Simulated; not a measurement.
# CH2BrF (SMILES FCBr): single points off equilibrium

Aim: energy, forces and dipole at a structure displaced at random from a GFN2-xTB minimum, from CCSD(T) and from density functionals.

Program: an electronic-structure code, Gaussian basis. Level of theory: single points in def2-TZVPP. These are calculated values, not measurements.

Cores are frozen in the correlated methods. Filled d shells of the heavier atoms are correlated.

## 1. Starting geometry

SMILES `FCBr`, 5 atoms, charge 0, spin multiplicity 1.

Atoms are counted from 1 here; the program's logs count them from 0.

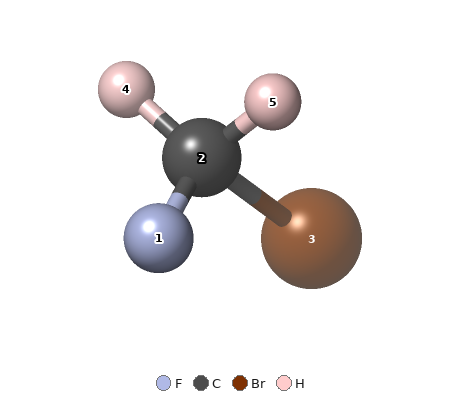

Start geometry, drawn with fluorine light blue, carbon dark grey, bromine brown, hydrogen pink; atoms are numbered from 1 in the order of the file.

Geometry (Å):

```mol
CH2BrF
  3D, bonds by distance, orders not assigned

  5  4  0  0  0  0  0  0  0  0999 V2000
    0.6587    1.1309    0.2246 F   0  0
    0.1844   -0.0180    0.0320 C   0  0
   -1.7073    0.0231   -0.8154 Br  0  0
    0.8938   -0.7296   -0.5255 H   0  0
   -0.0817   -0.4878    0.9208 H   0  0
  1  2  8  0
  2  3  8  0
  2  4  8  0
  2  5  8  0
M  END
```

## 2. CCSD(T)/def2-TZVPP

The input, run/in.yaml:

```yaml
crystal:
  periodic: [false, false, false]
  atoms:
    - {symbol: F, position_ang: [0.658700, 1.130900, 0.224600]}
    - {symbol: C, position_ang: [0.184400, -0.018000, 0.032000]}
    - {symbol: Br, position_ang: [-1.707300, 0.023100, -0.815400]}
    - {symbol: H, position_ang: [0.893800, -0.729600, -0.525500]}
    - {symbol: H, position_ang: [-0.081700, -0.487800, 0.920800]}
basis:
  gaussian: {orbitals: def2-TZVPP}
correlation: {method: ccsd_t}
output: {forces: true}
```

No record of the launch command was kept for these runs.

The program printed, cut to the lines that bear on the results:

```text
Functional definition: HF
  name "HF"
  cite "Fock, Z. Phys. 61, 126 (1930) doi:10.1007/BF01340294"
  parent pbe
[...]
883 factors; integrals over basis functions are off by at most 8.7e-4 eV
[...]
mean field -73767.84857534 eV, -2710.9184335000 hartree, gradient 2.0e-6 eV, S^2 0.000000; 0 other end points of the search recorded, 0 dependent functions left out
11 core orbitals not correlated: weight in the atoms' cores, before any rotation towards them, 1.000 or more for the frozen orbitals, at most 0.000 for the correlated occupied ones
reference -73767.84857534 eV, -2710.9184335000 hartree; 15, 15 occupied and 112, 112 virtual orbitals, 883 factors
second order -18.90890468 eV of doubles, -0.00000000 eV of singles
cycle   1  -18.86986507 eV  change    3.9e-2 eV  update   8.4e-2
[...]
cycle  11  -19.34767566 eV  change   -1.7e-6 eV  update   3.2e-6
perturbative correction -0.65813687 eV, -0.0241860838 hartree
[...]
working
Total energy: -73787.85438787 eV, -2711.6536335501 hartree
Atom 0 at     0.658700     1.130900     0.224600 Å, force     1.557444     4.011615     0.216917 eV/Å
Atom 1 at     0.184400    -0.018000     0.032000 Å, force    -1.304161    -4.641313    -2.225091 eV/Å
Atom 2 at    -1.707300     0.023100    -0.815400 Å, force     1.428621     0.043677     0.159347 eV/Å
Atom 3 at     0.893800    -0.729600    -0.525500 Å, force    -1.276020     1.314833     0.133784 eV/Å
Atom 4 at    -0.081700    -0.487800     0.920800 Å, force    -0.405885    -0.728812     1.715043 eV/Å
Dipole moment:     0.304432    -0.220640     0.163748 e Å
```

It took 88 s on 4 threads, shared host; peak memory 1.4 GiB.

## 3. PBE0-D4/def2-TZVPP

Edit run/in.yaml of step 2 so:

```diff
@@ -10,3 +10,3 @@
   gaussian: {orbitals: def2-TZVPP}
-correlation: {method: ccsd_t}
-output: {forces: true}
+hamiltonian: {xc: pbe0, dispersion: d4}
+output: {forces: true, orbitals: {seedname: orbitals}}
```

The log in run was not kept; the run's report gives a total energy of -73821.833603 eV.

Run time: 1.2 s. Hardware: 4 threads, shared host; peak memory 0.24 GiB.

## 4. wB97M-V/def2-TZVPP

Edit run/in.yaml of step 3 so:

```diff
@@ -10,3 +10,3 @@
   gaussian: {orbitals: def2-TZVPP}
-hamiltonian: {xc: pbe0, dispersion: d4}
-output: {forces: true, orbitals: {seedname: orbitals}}
+hamiltonian: {xc: {name: wB97M-V}}
+output: {forces: true}
```

The program printed, cut to the lines that bear on the results:

```text
Functional definition: wB97M-V
  name "wB97M-V"
  cite "Mardirossian & Head-Gordon, J. Chem. Phys. 144, 214110 (2016) doi:10.1063/1.4952647"
  cite "Becke, J. Chem. Phys. 107, 8554 (1997) doi:10.1063/1.475007"
  cite "Vydrov & Van Voorhis, J. Chem. Phys. 133, 244103 (2010) doi:10.1063/1.3521275"
  # Of w^i u^j: cxij and so on, Table III.
[...]
  gx(w, u) = 1 - cx + cx01*u + cx10*w
  gss(w, u) = css00 + css04*u^4 + css10*w + css20*w^2 + css43*w^4*u^3
  gos(w, u) = cos00 + cos10*w + (cos20 + cos21*u)*w^2 + (cos60 + cos61*u)*w^6
[...]
      + integral(e_c_pw_mod_opposite_spin*gos(b97_w_opposite, b97_u_opposite)) + vv10(b, c)
862 factors; their error is unknown
158 factors; integrals over basis functions are off by at most 5.8e-5 eV
[...]
mean field -73828.55901693 eV, -2713.1495010774 hartree, gradient 5.1e-5 eV, S^2 0.000000; 0 other end points of the search recorded, 0 dependent functions left out
[...]
reference -73828.55904966 eV, -2713.1495022803 hartree; 26, 26 occupied and 112, 112 virtual orbitals, 862 factors
Total energy: -73828.55904966 eV, -2713.1495022803 hartree
Atom 0 at     0.658700     1.130900     0.224600 Å, force     1.475044     3.862353     0.194903 eV/Å
Atom 1 at     0.184400    -0.018000     0.032000 Å, force    -1.280177    -4.536138    -2.216692 eV/Å
Atom 2 at    -1.707300     0.023100    -0.815400 Å, force     1.480967     0.055326     0.184795 eV/Å
Atom 3 at     0.893800    -0.729600    -0.525500 Å, force    -1.285528     1.323443     0.148487 eV/Å
Atom 4 at    -0.081700    -0.487800     0.920800 Å, force    -0.390307    -0.704984     1.688508 eV/Å
Dipole moment:     0.327301    -0.215969     0.174542 e Å
```

It took 4 s on 4 threads, shared host; peak memory 0.32 GiB.

## 5. r2SCAN-D4/def2-TZVPP

Edit run/in.yaml of step 4 so:

```diff
@@ -10,3 +10,3 @@
   gaussian: {orbitals: def2-TZVPP}
-hamiltonian: {xc: {name: wB97M-V}}
+hamiltonian: {xc: r2scan, dispersion: d4}
 output: {forces: true}
```

The program printed, cut to the lines that bear on the results:

```text
Functional definition: r2SCAN
  name "r2SCAN"
  cite "Furness, Kaplan, Ning, Perdew & Sun, J. Phys. Chem. Lett. 11, 8208 (2020) doi:10.1021/acs.jpclett.0c02405"
  cite "Furness, Kaplan, Ning, Perdew & Sun, J. Phys. Chem. Lett. 11, 9248 (2020) doi:10.1021/acs.jpclett.0c03077"
  parent r2scan
[...]
830 factors; their error is unknown
[...]
mean field -73831.58015819 eV, -2713.2605259710 hartree, gradient 2.9e-5 eV, S^2 0.000000; 0 other end points of the search recorded, 0 dependent functions left out
[...]
reference -73831.58016606 eV, -2713.2605262602 hartree; 26, 26 occupied and 112, 112 virtual orbitals, 830 factors
Total energy: -73831.59479491 eV, -2713.2610638607 hartree
Atom 0 at     0.658700     1.130900     0.224600 Å, force     1.442081     3.752339     0.175106 eV/Å
Atom 1 at     0.184400    -0.018000     0.032000 Å, force    -0.934060    -4.315648    -2.050053 eV/Å
Atom 2 at    -1.707300     0.023100    -0.815400 Å, force     1.159331     0.045134     0.046092 eV/Å
Atom 3 at     0.893800    -0.729600    -0.525500 Å, force    -1.207689     1.254053     0.052141 eV/Å
Atom 4 at    -0.081700    -0.487800     0.920800 Å, force    -0.459663    -0.735879     1.776713 eV/Å
Dipole moment:     0.343792    -0.201810     0.183910 e Å
```

Run time: 1.9 s. Hardware: 4 threads, shared host; peak memory 0.16 GiB.

## 6. PBE-D4/def2-TZVPP

Edit run/in.yaml of step 5 so:

```diff
@@ -10,3 +10,3 @@
   gaussian: {orbitals: def2-TZVPP}
-hamiltonian: {xc: r2scan, dispersion: d4}
+hamiltonian: {xc: pbe, dispersion: d4}
 output: {forces: true}
```

The log in run was not kept; the run's report gives a total energy of -73819.352447 eV.

Wall time 0.9 s (4 threads, shared host); peak memory 0.14 GiB.

## 7. wB97X-V/def2-TZVPP

Edit run/in.yaml of step 6 so:

```diff
@@ -10,3 +10,3 @@
   gaussian: {orbitals: def2-TZVPP}
-hamiltonian: {xc: pbe, dispersion: d4}
+hamiltonian: {xc: {name: wB97X-V}}
 output: {forces: true}
```

The log in run was not kept; the run's report gives a total energy of -73826.046227 eV.

Run time: 3.4 s. Hardware: 4 threads, shared host; peak memory 0.31 GiB.

## 8. LC-wPBE/def2-TZVPP

Edit run/in.yaml of step 7 so:

```diff
@@ -10,3 +10,3 @@
   gaussian: {orbitals: def2-TZVPP}
-hamiltonian: {xc: {name: wB97X-V}}
+hamiltonian: {xc: {name: LC-wPBE}}
 output: {forces: true}
```

The log in run was not kept; the run's report gives a total energy of -73821.898200 eV.

It took 1.2 s on 4 threads, shared host; peak memory 0.17 GiB.

## 9. The levels compared

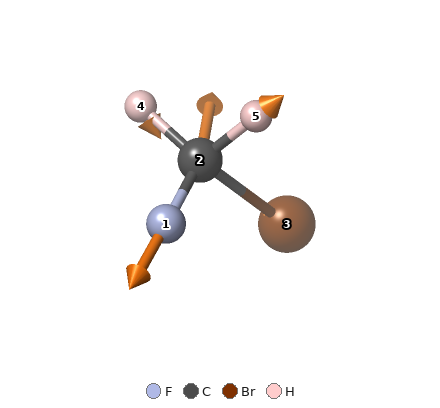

Forces at CCSD(T); the longest arrow is 5.31 eV/Å.

```
   method  RMS force component (eV/Å)  RMS error against CCSD(T) (eV/Å)  angle to CCSD(T) forces (°)  dipole (D)
  CCSD(T)                       1.929                         reference                    reference        1.97
  PBE0-D4                       1.757                             0.205                          3.5        2.06
  wB97M-V                       1.887                             0.056                          1.1        2.06
r2SCAN-D4                       1.792                             0.176                          3.4        2.11
   PBE-D4                       1.880                             0.211                          6.2        1.99
  wB97X-V                       1.932                             0.073                          2.2        2.09
  LC-wPBE                       1.912                             0.171                          5.1        2.08
```

Energy less the free neutral atoms in their ground states at the same level (atoms from separate runs):

```csv
method,rung,energy less atoms (kcal/mol),from CCSD(T) (kcal/mol)
PBE-D4,GGA,-392.9,-25.0
r2SCAN-D4,meta-GGA,-381.6,-13.7
PBE0-D4,hybrid,-380.8,-12.9
LC-wPBE,range-separated hybrid,-375.1,-7.2
wB97X-V,range-separated hybrid,-377.6,-9.7
wB97M-V,range-separated hybrid,-377.6,-9.7
Hartree-Fock,wavefunction,-261.3,+106.6
MP2,wavefunction,-377.9,-10.0
CCSD,wavefunction,-360.4,+7.5
CCSD(T),wavefunction,-367.9,0
```

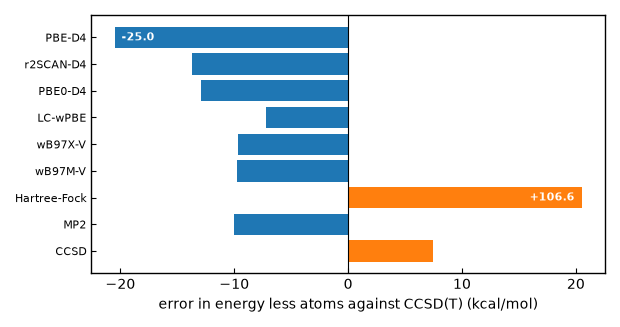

Deviations from CCSD(T), method by method. Bars with a number in them are cut short.

Cost and force error (times from a shared host):

```csv
method,time,RMS force error (eV/Å)
CCSD(T),88 s,0
PBE0-D4,1.2 s,0.205
wB97M-V,4 s,0.056
r2SCAN-D4,1.9 s,0.176
PBE-D4,0.9 s,0.211
wB97X-V,3.4 s,0.073
LC-wPBE,1.2 s,0.171
```

## 10. Results

| quantity | value |
| --- | --- |
| energy less free atoms, CCSD(T)/def2-TZVPP | -367.9 kcal/mol |
| RMS force component | 1.757 to 1.932 eV/Å over the methods |
| RMS force error | PBE0-D4 0.205, wB97M-V 0.056, r2SCAN-D4 0.176, PBE-D4 0.211, wB97X-V 0.073, LC-wPBE 0.171 eV/Å |
| HOMO and LUMO, PBE0-D4 | -8.09 and -0.92 eV |
| T1 diagnostic | 0.009 |

In words: Against CCSD(T) the functionals' energies less atoms differ by -25.0 to -7.2 kcal/mol, PBE-D4 by -25.0 kcal/mol. A larger basis would deepen the CCSD(T) value, while the functionals are nearly converged already, so the order here is not reliable. On forces the order runs from wB97M-V to PBE-D4. Frozen-core CCSD(T) forces in triple zeta carry basis errors of their own, and this is one geometry, so small gaps rank nothing.
